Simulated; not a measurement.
# Which axis? Three views of CsSnI₃

CsSnI₃ in the tetragonal space group P4/mbm, a = 8.537 Å and c = 6.220 Å. The picture shows the structure after relaxing cell and atoms with PBEsol.

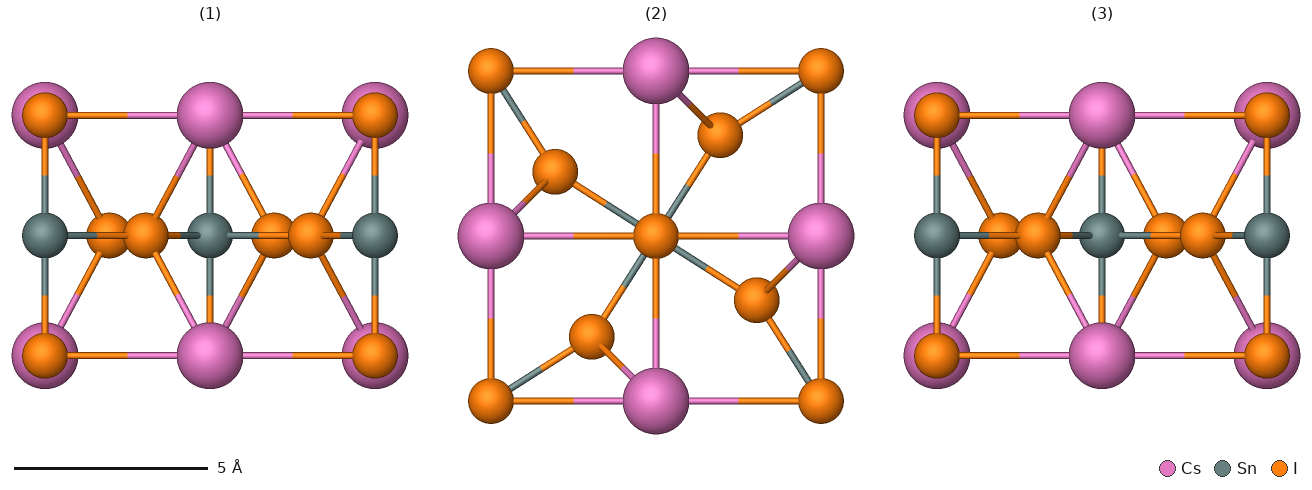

**Which panel looks down c?** Panel (2). Down c the outline of a tetragonal cell is a square, 8.54 Å on a side. The other two show rectangles of 8.54 by 6.22 Å.

Atoms that lie behind one another merge in such a view: the 27 balls drawn show at 13 places down a, 13 places down b and 13 places down c.

Cost of the run (cell relaxation, PBEsol, CsSnI3, 10 atoms, k-mesh 6×4×4, cutoff 420 eV): 1.9 min of wall time on 4 threads of Arm Neoverse V2, shared host.
